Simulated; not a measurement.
# LiVS₂: which moments are parallel?

LiVS₂, trigonal, space group R3̄m (No. 166). Collinear spins, PBEsol+U. Red arrows stand for moments up, blue ones for moments down; the arrows' direction in space is only a way to draw them. Other atoms are drawn small. Thin lines mark a cell that repeats in the calculation.

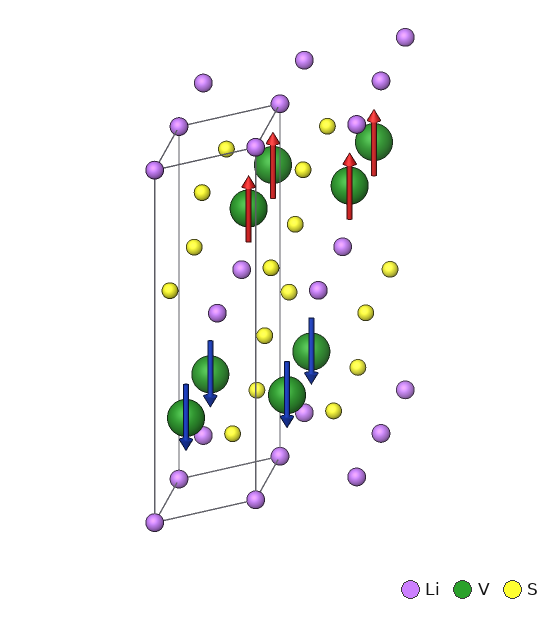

The V atoms carry 1.80 μB each, as the program attributes them to the atoms. Counted once each, as many moments point up as down, so the order is antiferromagnetic; the picture shows some atoms more than once. Seen from any one V atom, all six V at 3.50 Å are parallel; all six V at 6.07 Å are parallel; all six V at 6.31 Å are antiparallel. One run doesn't tell whether another order has a lower energy.

Run time: 18 s on 2 threads of Arm Neoverse V2, shared host (SCF, PBEsol+U, spin-polarised, LiVS2, 8 atoms, k-mesh 4×8×8, cutoff 420 eV).
